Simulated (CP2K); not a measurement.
**Li2Se: 6 runs along one coordinate**

System: Li2Se (3 atoms in the cell).
Method: Kohn-Sham DFT of a periodic cell, PBEsol, GTH-PBE with UZH-TZVP basis, no spin polarisation (CP2K 2026.2).

The 6 runs differ only in the geometry, by an even scaling of the cell at fixed fractional positions. The structure derives from an entry of the Crystallography Open Database.

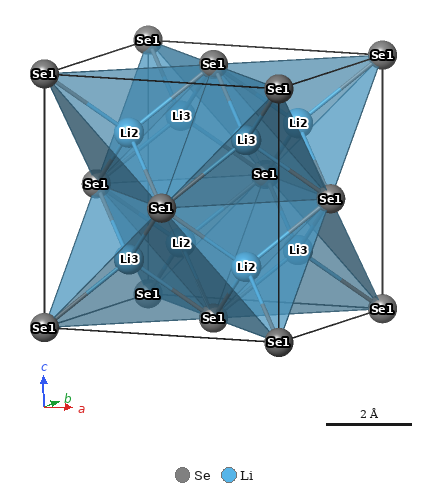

Figure 1. The structure of run 4 (polyhedral view of the cell 4 times as large as that of the calculation, set on its symmetry axes, seen slightly off an axis; polyhedra are completed across the faces of the cell; atoms are numbered from 1 in the order of the input).

### Input of run 4
```
&GLOBAL
  PROJECT li2se_eos
  RUN_TYPE ENERGY_FORCE
  PRINT_LEVEL LOW
&END GLOBAL
&FORCE_EVAL
  METHOD QS
  STRESS_TENSOR ANALYTICAL
  &DFT
    BASIS_SET_FILE_NAME BASIS_MOLOPT_UZH
    POTENTIAL_FILE_NAME POTENTIAL_UZH
    WFN_RESTART_FILE_NAME previous-RESTART.kp
    &MGRID
      CUTOFF 450
      REL_CUTOFF 60
      NGRIDS 4
    &END MGRID
    &QS
      METHOD GPW
      EPS_DEFAULT 1.0E-10
    &END QS
    &KPOINTS
      SCHEME MONKHORST-PACK 8 8 8
      GAMMA_CENTERED T
      SYMMETRY T
      SYMMETRY_BACKEND SPGLIB
    &END KPOINTS
    &SCF
      SCF_GUESS RESTART
      EPS_SCF 1.0E-6
      MAX_SCF 100
      ADDED_MOS 12
      CHOLESKY OFF
      EPS_EIGVAL 1.0E-7
      &DIAGONALIZATION ON
        ALGORITHM STANDARD
      &END DIAGONALIZATION
      &MIXING ON
        METHOD BROYDEN_MIXING
        ALPHA 0.4
        BETA 1.5
        NBUFFER 8
      &END MIXING
      &SMEAR ON
        METHOD FERMI_DIRAC
        ELECTRONIC_TEMPERATURE [K] 580.226
      &END SMEAR
    &END SCF
    &XC
      &XC_FUNCTIONAL
        &GGA_X_PBE_SOL
        &END GGA_X_PBE_SOL
        &GGA_C_PBE_SOL
        &END GGA_C_PBE_SOL
      &END XC_FUNCTIONAL
    &END XC
    &PRINT
      &KPOINTS ON
      &END KPOINTS
      &MULLIKEN ON
      &END MULLIKEN
      &MO ON
        ENERGIES T
        OCCUPATION_NUMBERS T
        &EACH
          QS_SCF 0
        &END EACH
        ADD_LAST NUMERIC
      &END MO
    &END PRINT
  &END DFT
  &SUBSYS
    &CELL
      A 4.2742974129 0.0000000000 0.0000000000
      B 2.1371487064 3.7016501429 0.0000000000
      C 2.1371487064 1.2338833809 3.4899492235
      PERIODIC XYZ
    &END CELL
    &COORD
      Se  0.0000000000 0.0000000000 0.0000000000
      Li  6.4114461193 3.7016501429 2.6174619176
      Li  2.1371487064 1.2338833810 0.8724873059
    &END COORD
    &KIND Se
      BASIS_SET TZVP-MOLOPT-PBE-GTH-q6
      POTENTIAL GTH-PBE-q6
    &END KIND
    &KIND Li
      BASIS_SET TZVP-MOLOPT-PBE-GTH-q3
      POTENTIAL GTH-PBE-q3
    &END KIND
    &PRINT
      &ATOMIC_COORDINATES ON
      &END ATOMIC_COORDINATES
      &CELL ON
      &END CELL
      &SYMMETRY ON
      &END SYMMETRY
    &END PRINT
  &END SUBSYS
  &PRINT
    &FORCES ON
    &END FORCES
    &STRESS_TENSOR ON
    &END STRESS_TENSOR
  &END PRINT
&END FORCE_EVAL
```

Command:
```bash
OMP_NUM_THREADS=1 cp2k.psmp -i li2se_eos.inp -o li2se_eos.out
```

Run 3 differs from it as follows:
```diff
-      A 4.2742974129 0.0000000000 0.0000000000
-      B 2.1371487064 3.7016501429 0.0000000000
-      C 2.1371487064 1.2338833809 3.4899492235
+      A 4.2176775353 0.0000000000 0.0000000000
+      B 2.1088387677 3.6526158906 0.0000000000
+      C 2.1088387677 1.2175386302 3.4437192871
-      Li  6.4114461193 3.7016501429 2.6174619176
-      Li  2.1371487064 1.2338833810 0.8724873059
+      Li  6.3265163030 3.6526158906 2.5827894653
+      Li  2.1088387677 1.2175386302 0.8609298218
```

### Results, with one run withheld

| run | volume per atom (Å³) | free energy per atom, from the lowest run given (meV) | pressure (GPa) | gap on the mesh (eV) |
| --- | --- | --- | --- | --- |
| 1 | 16.962 | 2.96 | 1.73 | 3.11 |
| 2 | 17.323 | 0.00 | 0.91 | 3.13 |
| 3 | 17.684 | ? | ? | ? |
| 4 | 18.406 | 1.08 | −1.13 | 3.05 |
| 5 | 18.767 | 4.26 | −1.68 | 2.98 |
| 6 | 19.128 | 8.62 | −2.18 | 2.90 |

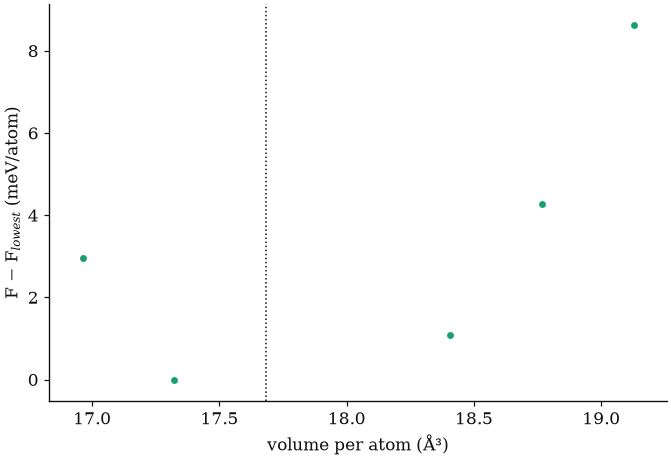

Figure 2. Free energy per atom of the runs given; the dotted line marks run 3.

What should run 3 give?

A cubic polynomial in V^(−2/3) (the Birch–Murnaghan form), fitted to the 5 runs given, misses them by under 0.01 meV per atom. With x = V^(−2/3) − 0.14514 Å⁻², it reads F = −0.64185 − 683.71 x + 1.9795e+05 x² − 60327 x³ (meV per atom). At run 3 it gives −1.19 meV per atom, and the run itself gives −1.19. The slope of the fit gives a pressure −dF/dV of 0.16 GPa there, and the run prints 0.16 GPa. The fit has its minimum at 17.767 Å³ per atom, where V d²F/dV² gives 34.2 GPa: the bulk modulus at this level, since symmetry fixes the shape and the positions. The gap on the mesh lies between 2.90 eV (run 6) and 3.15 eV (run 3); run 3 has 3.15 eV. These are gaps of this functional on this mesh, which can miss the band edges; they aren't the measured gap.

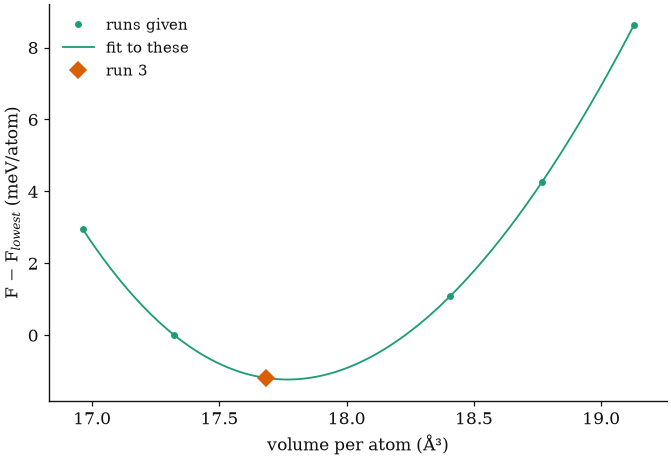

Figure 3. The fit and the withheld run.

### Some lines of the output (run 3)
```
[...]
  Total energy (extrapolated to T->0):                        -24.37074872810456
 MO| E(Fermi):            0.093909 a.u.          2.555383 eV
 MO| Band gap:            0.205374 a.u.          5.588524 eV
 MO| Band gap:            0.193993 a.u.          5.278812 eV
 MO| Band gap:            0.173832 a.u.          4.730221 eV
 MO| Band gap:            0.182538 a.u.          4.967101 eV
 MO| Band gap:            0.209716 a.u.          5.706665 eV
 MO| Band gap:            0.224390 a.u.          6.105965 eV
 MO| Band gap:            0.218322 a.u.          5.940845 eV
 MO| Band gap:            0.199731 a.u.          5.434954 eV
 MO| Band gap:            0.202681 a.u.          5.515220 eV
 MO| Band gap:            0.235440 a.u.          6.406643 eV
 MO| Band gap:            0.256080 a.u.          6.968283 eV
 MO| Band gap:            0.227773 a.u.          6.198018 eV
```

Time and hardware: 6 timed runs behind this (PBEsol single point; inputs of 3 atoms) took 23 to 26 s of wall time each (median 25 s), on one thread of Arm Neoverse V2. The hosts were shared with other jobs.
